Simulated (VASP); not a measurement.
# Structure of MnAl₂O₄

MnAl₂O₄ (space group Fd3̄m, No. 227), with a = 8.195 Å. Cell and atoms were relaxed with r²SCAN in VASP.

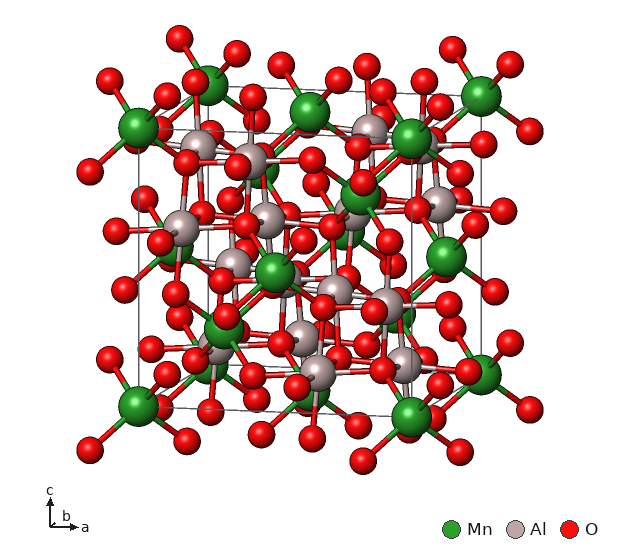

The frame is the conventional cell. Atoms beyond the cell are drawn where they complete the neighbours of those inside.

Around each Mn lie four O, at the corners of a regular tetrahedron, 2.01 Å away. Each Al has six O neighbours, 1.92 Å away, at the corners of a distorted octahedron. No two MnO₄ tetrahedra have an atom in common. The AlO₆ octahedra share edges with one another. Each O is bound to three Al and one Mn. Taken together, the bonds run through the whole crystal in three dimensions.

With 8 formula units in a cell of 550.4 Å³ the density is 4.17 g/cm³.

Run time: 4.2 min on 8 MPI ranks of AMD EPYC 9R45 (Zen 5), shared host (VASP, cell relaxation, r2SCAN, spin-polarised, MnAl2O4, 14 atoms, k-mesh 4×4×4, cutoff 520 eV).
